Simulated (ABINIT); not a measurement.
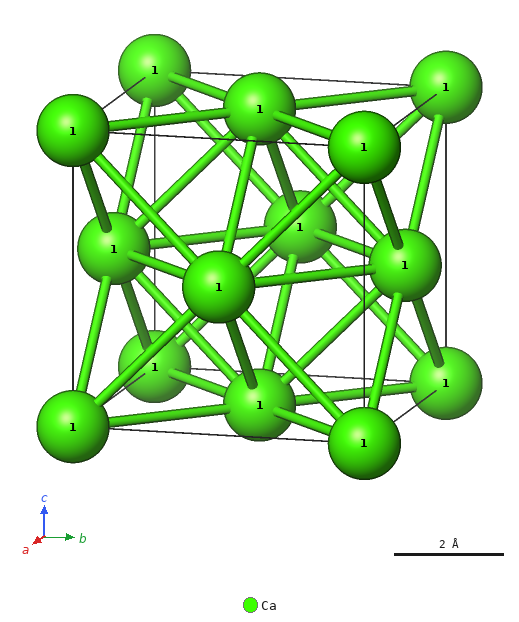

Fig. 1: The starting structure (ball-and-stick view of the cell 4 times as large as that of the calculation, set on its symmetry axes, seen slightly off an axis; atoms are numbered from 1 in the order of the input). An atom can appear more than once, as a periodic image.

Geometry relaxation of Ca (part 1 of 2)

- system: Ca (Fm-3m, 1 atom in the cell)
- method: Kohn-Sham DFT of a periodic cell, LDA, HGH LDA semicore, no spin polarisation (ABINIT 10.8.3)

The structure derives from an entry of the Crystallography Open Database.

## Input
```
# Pseudopotentials
pp_dirpath "./"
pseudos "Ca_sc.hgh"

# Structure
acell 3*1.0
rprim
     0.0000000000     5.2802727374     5.2802727374
     5.2802727374     0.0000000000     5.2802727374
     5.2802727374     5.2802727374     0.0000000000
ntypat 1
znucl 20
natom 1
typat 1
chkprim 0
chksymtnons 0
tolsym 1.0e-6
xred
            0.0            0.0            0.0

# Plane-wave basis
ecut 74.0
ecutsm 0.5

# k points
kptopt 1
ngkpt 6 6 6
nshiftk 1
shiftk 0.0 0.0 0.0

# Exchange and correlation
ixc 7

# Bands and occupations
nband 9
occopt 3
tsmear 0.05 eV

# SCF cycle
nstep 80
tolvrs 1.0e-12

# Output
iomode 3
prteig 0
prtebands 0
prtwf 0
prtden 0

# Relaxation
ionmov 2
optcell 2
ntime 50
tolmxf 2.0e-5
dilatmx 1.08
```

Run as:
```bash
abinit run.abi > log 2>&1
```

## What the program printed
```
.Version 10.8.3 of ABINIT
 Symmetries : space group Fm -3 m (#225); Bravais cF (face-center cubic)
================================================================================
 Values of the parameters that define the memory need of the present run
     intxc =       0    ionmov =       2      iscf =       7    lmnmax =       5
     lnmax =       5     mgfft =      64  mpssoang =       3    mqgrid =    3001
     natom =       1  nloc_mem =       1    nspden =       1   nspinor =       1
    nsppol =       1      nsym =      48    n1xccc =       0    ntypat =       1
    occopt =       3   xclevel =       1
       mpw =       11305          nfft =      262144          nkpt =          16
================================================================================
================================================================================

--------------------------------------------------------------------------------
------------- Echo of variables that govern the present computation ------------
--------------------------------------------------------------------------------
 -outvars: echo values of preprocessed input variables --------
            acell      1.0000000000E+00  1.0000000000E+00  1.0000000000E+00 Bohr
              amu      4.00780000E+01
          chkprim           0
      chksymtnons           0
          dilatmx      1.08000000E+00
             ecut      7.40000000E+01 Hartree
           ecutsm      5.00000000E-01 Hartree
           ionmov           2
              ixc           7
         kptrlatt        6    0    0      0    6    0      0    0    6
          kptrlen      4.48045999E+01
            natom           1
            nband           9
            ngfft          64      64      64
             nkpt          16
            nstep          80
             nsym          48
            ntime          50
           ntypat           1
           occopt           3
          optcell           2
           prtden           0
        prtebands           0
           prteig           0
            prtwf           0
            rprim      0.0000000000E+00  5.2802727374E+00  5.2802727374E+00
                       5.2802727374E+00  0.0000000000E+00  5.2802727374E+00
                       5.2802727374E+00  5.2802727374E+00  0.0000000000E+00
          spgroup         225
           tolmxf      2.00000000E-05
           tolsym      1.00000000E-06
           tolvrs      1.00000000E-12
           tsmear      1.83746611E-03 Hartree
            typat      1
            znucl       20.00000

================================================================================

 chkinp: Checking input parameters for consistency.

================================================================================
== DATASET  1 ==================================================================

--- !DatasetInfo
iteration_state: {dtset: 1, }
dimensions: {natom: 1, nkpt: 16, mband: 9, nsppol: 1, nspinor: 1, nspden: 1, mpw: 11305, }
cutoff_energies: {ecut:  74.0, pawecutdg:  -1.0, }
electrons: {nelect:   1.00000000E+01, charge:   0.00000000E+00, occopt:   3.00000000E+00, tsmear:   1.83746611E-03, }
meta: {optdriver: 0, ionmov: 2, optcell: 2, iscf: 7, paral_kgb: 0, }
...

 Exchange-correlation functional for the present dataset will be:
  LDA: Perdew-Wang 92 LSD fit to Ceperley-Alder data - ixc=7
  J.P.Perdew and Y.Wang, PRB 45, 13244 (1992)

 Real(R)+Recip(G) space primitive vectors, cartesian coordinates (Bohr,Bohr^-1):
 R(1)=  0.0000000  5.2802727  5.2802727  G(1)= -0.0946921  0.0946921  0.0946921
 R(2)=  5.2802727  0.0000000  5.2802727  G(2)=  0.0946921 -0.0946921  0.0946921
 R(3)=  5.2802727  5.2802727  0.0000000  G(3)=  0.0946921  0.0946921 -0.0946921
 Unit cell volume ucvol=  2.9444153E+02 bohr^3
 Angles (23,13,12)=  6.00000000E+01  6.00000000E+01  6.00000000E+01 degrees

 getcut: wavevector=  0.0000  0.0000  0.0000  ngfft=  64  64  64
         ecut(hartree)=     86.314   => boxcut(ratio)=   2.04929

--- Pseudopotential description ------------------------------------------------
- pspini: atom type   1  psp file is ./Ca_sc.hgh
  20.00000  10.00000     10605                znucl, zion, pspdat
    3    1    2    0      2001   0.00000      pspcod,pspxc,lmax,lloc,mmax,r2well

 pspatm : COMMENT -
  the projectors are not normalized,
  so that the KB energies are not consistent with
  definition in PRB44, 8503 (1991).
  However, this does not influence the results obtained hereafter.

   1.49721331E+01                                ecore*ucvol(ha*bohr**3)
--------------------------------------------------------------------------------

================================================================================

=== [ionmov= 2] Broyden-Fletcher-Goldfarb-Shanno method (forces)
================================================================================

--- Iteration: ( 1/50) Internal Cycle: (1/1)
--------------------------------------------------------------------------------

---SELF-CONSISTENT-FIELD CONVERGENCE--------------------------------------------

--- !BeginCycle
iteration_state: {dtset: 1, itime: 1, icycle: 1, }
solver: {iscf: 7, nstep: 80, nline: 4, wfoptalg: 0, }
tolerances: {tolvrs: 1.00E-12, }
...

     iter   Etot(hartree)      deltaE(h)  residm     vres2
 ETOT  1  -36.530289111241    -3.653E+01 1.671E-01 3.791E+03
 ETOT  2  -36.716086382987    -1.858E-01 1.533E-02 3.366E+02
 ETOT  3  -36.733166258679    -1.708E-02 7.003E-03 2.610E+00
 ETOT  4  -36.733274790115    -1.085E-04 2.934E-03 2.756E-01
 ETOT  5  -36.733281849142    -7.059E-06 6.564E-04 2.683E-02
 ETOT  6  -36.733282632113    -7.830E-07 6.887E-04 1.512E-04
 ETOT  7  -36.733282641240    -9.128E-09 1.854E-04 2.786E-06
 ETOT  8  -36.733282641549    -3.084E-10 2.769E-04 9.378E-08
 ETOT  9  -36.733282641562    -1.293E-11 9.523E-05 3.851E-10
 ETOT 10  -36.733282641557     5.038E-12 1.111E-04 4.569E-10
 ETOT 11  -36.733282641563    -6.068E-12 8.375E-05 1.144E-11
 ETOT 12  -36.733282641561     2.025E-12 8.055E-05 1.147E-11
 ETOT 13  -36.733282641562    -1.101E-12 7.234E-05 3.619E-14

 At SCF step   13       vres2   =  3.62E-14 < tolvrs=  1.00E-12 =>converged.

 Cartesian components of stress tensor (hartree/bohr^3)
  sigma(1 1)=  7.22025761E-05  sigma(3 2)=  0.00000000E+00
  sigma(2 2)=  7.22025761E-05  sigma(3 1)=  0.00000000E+00
  sigma(3 3)=  7.22025761E-05  sigma(2 1)=  0.00000000E+00

--- !ResultsGS
iteration_state: {dtset: 1, itime: 1, icycle: 1, }
comment   : Summary of ground state results
lattice_vectors:
- [  0.0000000,   5.2802727,   5.2802727, ]
- [  5.2802727,   0.0000000,   5.2802727, ]
- [  5.2802727,   5.2802727,   0.0000000, ]
lattice_lengths: [   7.46743,    7.46743,    7.46743, ]
lattice_angles: [ 60.000,  60.000,  60.000, ] # degrees, (23, 13, 12)
lattice_volume:   2.9444153E+02
convergence: {deltae: -1.101E-12, res2:  3.619E-14, residm:  7.234E-05, diffor: null, }
etotal    :  -3.67332826E+01
entropy   :   0.00000000E+00
fermie    :   1.65490853E-01
cartesian_stress_tensor: # hartree/bohr^3
- [  7.22025761E-05,   0.00000000E+00,   0.00000000E+00, ]
- [  0.00000000E+00,   7.22025761E-05,   0.00000000E+00, ]
- [  0.00000000E+00,   0.00000000E+00,   7.22025761E-05, ]
pressure_GPa:  -2.1243E+00
xred      :
- [  0.0000E+00,   0.0000E+00,   0.0000E+00, Ca]
cartesian_forces: # hartree/bohr
- [ -0.00000000E+00,  -0.00000000E+00,  -0.00000000E+00, ]
force_length_stats: {min:   0.00000000E+00, max:   0.00000000E+00, mean:   0.00000000E+00, }
...

 Integrated electronic density in atomic spheres:
 ------------------------------------------------
 Atom  Sphere_radius  Integrated_density
    1        2.00000          7.54604612

---OUTPUT-----------------------------------------------------------------------

 Cartesian coordinates (xcart) [bohr]
  0.00000000000000E+00  0.00000000000000E+00  0.00000000000000E+00
 Reduced coordinates (xred)
  0.00000000000000E+00  0.00000000000000E+00  0.00000000000000E+00
 Cartesian forces (fcart) [Ha/bohr]; max,rms= 0.00000E+00 0.00000E+00 (free atoms)
 -0.00000000000000E+00 -0.00000000000000E+00 -0.00000000000000E+00
 Gradient of E wrt nuclear positions in reduced coordinates (gred)
  0.00000000000000E+00  0.00000000000000E+00  0.00000000000000E+00
 Scale of Primitive Cell (acell) [bohr]
  1.00000000000000E+00  1.00000000000000E+00  1.00000000000000E+00
 Real space primitive translations (rprimd) [bohr]
  0.00000000000000E+00  5.28027273740000E+00  5.28027273740000E+00
  5.28027273740000E+00  0.00000000000000E+00  5.28027273740000E+00
  5.28027273740000E+00  5.28027273740000E+00  0.00000000000000E+00
 Unitary Cell Volume (ucvol) [Bohr^3]=  2.94441527250572E+02
 Angles (23,13,12)= [degrees]
  6.00000000000000E+01  6.00000000000000E+01  6.00000000000000E+01
 Lengths [Bohr]
  7.46743331825999E+00  7.46743331825999E+00  7.46743331825999E+00
 Stress tensor in cartesian coordinates (strten) [Ha/bohr^3]
  7.22025761082881E-05  0.00000000000000E+00  0.00000000000000E+00
  0.00000000000000E+00  7.22025761082880E-05  0.00000000000000E+00
  0.00000000000000E+00  0.00000000000000E+00  7.22025761082880E-05
 Total energy (etotal) [Ha]= -3.67332826415618E+01

--- Iteration: ( 2/50) Internal Cycle: (1/1)
--------------------------------------------------------------------------------

---SELF-CONSISTENT-FIELD CONVERGENCE--------------------------------------------

--- !BeginCycle
iteration_state: {dtset: 1, itime: 2, icycle: 1, }
solver: {iscf: 7, nstep: 80, nline: 4, wfoptalg: 0, }
tolerances: {tolvrs: 1.00E-12, }
...

     iter   Etot(hartree)      deltaE(h)  residm     vres2
 ETOT  1  -36.733219561395    -3.673E+01 3.926E-04 7.701E+00
 ETOT  2  -36.733412733184    -1.932E-04 8.612E-05 1.223E-01
 ETOT  3  -36.733417645678    -4.912E-06 4.663E-05 3.252E-02
 ETOT  4  -36.733418385590    -7.399E-07 5.566E-05 2.839E-04
 ETOT  5  -36.733418395775    -1.018E-08 3.318E-05 8.034E-06
 ETOT  6  -36.733418396028    -2.526E-10 4.412E-05 1.314E-07
 ETOT  7  -36.733418396039    -1.143E-11 2.629E-05 1.535E-09
 ETOT  8  -36.733418396040    -4.405E-13 3.477E-05 1.217E-10
 ETOT  9  -36.733418396049    -9.614E-12 2.054E-05 1.734E-13

 At SCF step    9       vres2   =  1.73E-13 < tolvrs=  1.00E-12 =>converged.

 Cartesian components of stress tensor (hartree/bohr^3)
  sigma(1 1)=  6.98121990E-05  sigma(3 2)=  0.00000000E+00
  sigma(2 2)=  6.98121990E-05  sigma(3 1)=  0.00000000E+00
  sigma(3 3)=  6.98121990E-05  sigma(2 1)=  0.00000000E+00

--- !ResultsGS
iteration_state: {dtset: 1, itime: 2, icycle: 1, }
comment   : Summary of ground state results
lattice_vectors:
- [  0.0000000,   5.2688353,   5.2688353, ]
- [  5.2688353,   0.0000000,   5.2688353, ]
- [  5.2688353,   5.2688353,   0.0000000, ]
lattice_lengths: [   7.45126,    7.45126,    7.45126, ]
lattice_angles: [ 60.000,  60.000,  60.000, ] # degrees, (23, 13, 12)
lattice_volume:   2.9253232E+02
convergence: {deltae: -9.614E-12, res2:  1.734E-13, residm:  2.054E-05, diffor: null, }
etotal    :  -3.67334184E+01
entropy   :   0.00000000E+00
fermie    :   1.67077553E-01
cartesian_stress_tensor: # hartree/bohr^3
- [  6.98121990E-05,   0.00000000E+00,   0.00000000E+00, ]
- [  0.00000000E+00,   6.98121990E-05,   0.00000000E+00, ]
- [  0.00000000E+00,   0.00000000E+00,   6.98121990E-05, ]
pressure_GPa:  -2.0539E+00
xred      :
- [  0.0000E+00,   0.0000E+00,   0.0000E+00, Ca]
cartesian_forces: # hartree/bohr
- [ -0.00000000E+00,  -0.00000000E+00,  -0.00000000E+00, ]
force_length_stats: {min:   0.00000000E+00, max:   0.00000000E+00, mean:   0.00000000E+00, }
...

 Integrated electronic density in atomic spheres:
 ------------------------------------------------
 Atom  Sphere_radius  Integrated_density
    1        2.00000          7.55114466

---OUTPUT-----------------------------------------------------------------------

 Cartesian coordinates (xcart) [bohr]
  0.00000000000000E+00  0.00000000000000E+00  0.00000000000000E+00
 Reduced coordinates (xred)
  0.00000000000000E+00  0.00000000000000E+00  0.00000000000000E+00
 Cartesian forces (fcart) [Ha/bohr]; max,rms= 0.00000E+00 0.00000E+00 (free atoms)
 -0.00000000000000E+00 -0.00000000000000E+00 -0.00000000000000E+00
 Gradient of E wrt nuclear positions in reduced coordinates (gred)
  0.00000000000000E+00  0.00000000000000E+00  0.00000000000000E+00
 Scale of Primitive Cell (acell) [bohr]
  7.45125828058513E+00  7.45125828058513E+00  7.45125828058513E+00
 Real space primitive translations (rprimd) [bohr]
  0.00000000000000E+00  5.26883525857416E+00  5.26883525857416E+00
  5.26883525857416E+00  0.00000000000000E+00  5.26883525857416E+00
  5.26883525857416E+00  5.26883525857416E+00  0.00000000000000E+00
 Unitary Cell Volume (ucvol) [Bohr^3]=  2.92532319410372E+02
 Angles (23,13,12)= [degrees]
  6.00000000000000E+01  6.00000000000000E+01  6.00000000000000E+01
 Lengths [Bohr]
  7.45125828058513E+00  7.45125828058513E+00  7.45125828058513E+00
 Stress tensor in cartesian coordinates (strten) [Ha/bohr^3]
  6.98121989865726E-05  0.00000000000000E+00  0.00000000000000E+00
  0.00000000000000E+00  6.98121989865726E-05  0.00000000000000E+00
  0.00000000000000E+00  0.00000000000000E+00  6.98121989865725E-05
 Total energy (etotal) [Ha]= -3.67334183960494E+01

 Difference of energy with previous step (new-old):
           Absolute (Ha)=-1.35754E-04
           Relative     =-3.69567E-06

--- Iteration: ( 3/50) Internal Cycle: (1/1)
--------------------------------------------------------------------------------

---SELF-CONSISTENT-FIELD CONVERGENCE--------------------------------------------

--- !BeginCycle
iteration_state: {dtset: 1, itime: 3, icycle: 1, }
solver: {iscf: 7, nstep: 80, nline: 4, wfoptalg: 0, }
tolerances: {tolvrs: 1.00E-12, }
...
```
